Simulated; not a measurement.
# PbS: crystal structure

PbS in the hexagonal space group P6₃mc, with a = 4.023 Å and c = 7.215 Å. Cell and atoms were relaxed with LDA.

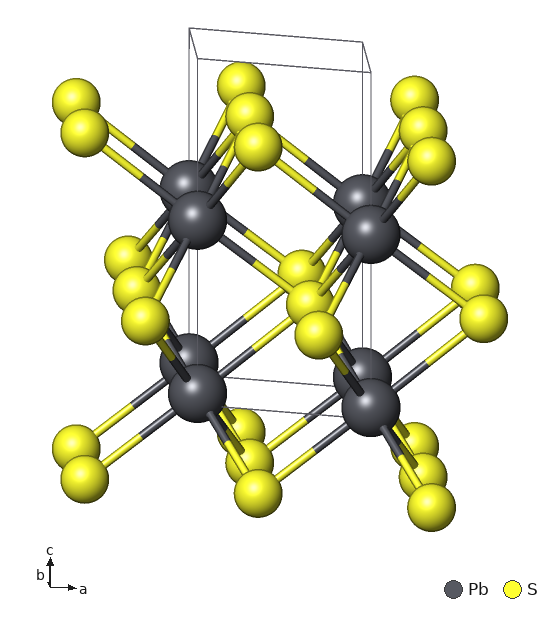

The frame is the conventional cell. Atoms beyond the cell are drawn where they complete the neighbours of those inside.

Each Pb has six S neighbours, 2.92–2.96 Å away, at the corners of an octahedron. The PbS₆ octahedra share faces, edges and corners with one another. Each S is bound to six Pb. Taken together, the bonds run through the whole crystal in three dimensions.

The conventional cell holds 2 formula units in 101.1 Å³, which makes a density of 7.86 g/cm³. PbS normally takes another structure (Fm3̄m).

Run time: 46 s on 2 threads of Intel Xeon Platinum 8259CL at 2.50GHz (Skylake/Cascade Lake), shared host (cell relaxation, LDA, PbS, 4 atoms, k-mesh 12×12×6, cutoff 420 eV).
